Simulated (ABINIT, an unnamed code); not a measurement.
LiF (Griceite), treated twice.

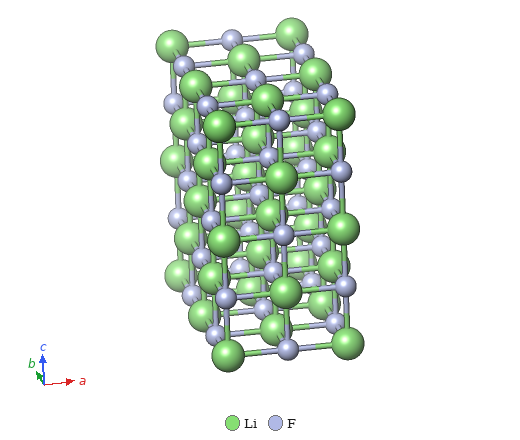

The structure (lithium green, fluorine light blue). 1×2×2 conventional cells are drawn. Some periodic images of atoms are drawn too.

Symmetry: Fm-3m, No. 225, cubic system. The conventional cell has a = 4.028 Å, b = 4.028 Å, c = 4.028 Å, α = 90.00°, β = 90.00°, γ = 90.00°. Nearest to Li lie 6 F at 2.01 Å. Nearest to F lie 6 Li at 2.01 Å. Farther neighbours and most contacts between anions are not listed.

```xyz
2
Lattice="0.0000 2.0140 2.0140 2.0140 0.0000 2.0140 2.0140 2.0140 0.0000" Properties=species:S:1:pos:R:3 pbc="T T T"
Li    0.0000    0.0000    0.0000
F     2.0140    2.0140    2.0140
```

The cell and positions come from the Crystallography Open Database and are kept as given unless a step says otherwise.

The first (ABINIT, G0W0 on LDA, norm-conserving files, 6×6×6 mesh, 24 bands, screening to 141.5 eV, Godby-Needs plasmon pole) moved the gap on the mesh from 8.86 eV to 13.53 eV.

Question: What gap does the second give (ABINIT, G0W0 on LDA, norm-conserving files, 6×6×6 mesh, 24 bands, screening to 141.5 eV, Engel-Farid plasmon pole)?

13.56 eV, that is +0.03 eV from the first. These two treatments agree here; that need not hold for other pole counts or grids.

In the G0W0 run levels were corrected at 1 k point alone, so a gap called «on the mesh» is the least over those, and an edge elsewhere would be missed.

Wall times in the study that this comes from, which may hold more runs than are used here (ABINIT, LDA, LiF, 2 atoms, cutoff 36 Ha), all on 1 thread of Arm Neoverse V1, shared host:

| run | k-mesh | bands | screening cutoff | frequencies | runs | wall time |
| --- | --- | --- | --- | --- | --- | --- |
| SCF | 8×8×8 | – | – | – | 1 | 8 s |
| states at fixed density | 6×6×6 | 57 | – | – | 1 | 16 s |
| screening | 6×6×6 | 24 | 5.2 Ha | plasmon pole | 1 | 14 s |
| G0W0 self-energy | 6×6×6 | 24 | 5.2 Ha | plasmon pole | 2 | 2.1 to 2.4 s each |

Each time is that of one step. Some steps read the files of earlier runs, which need not all be listed here.

[Paths, hosts, dates, memory and timing lines, banners, echoed tables and standing remarks are left out of the program output.]

[Logs are printed without paths, hosts, clocks, repeated set-up lines and the standing remarks that a program may print on its own settings, such as how far it seeks lower states.]

[Runs of the session that timed out or met a known fault of the program may be left out.]

[Hosts, paths, dates, database ids (printed as entryN), source tags and the programs' standing remarks are cut or masked in the printed files.]

[G0W0 gaps are taken among the corrected bands and points alone; a level outside them can change the order at an edge.]

[Where the unnamed code stands beside ABINIT at settings called matched, ABINIT's density can come from a denser mesh and the files from another edition; pairs whose starting gaps differed by over 0.03 eV were left out, so agreement reads better than it is.]
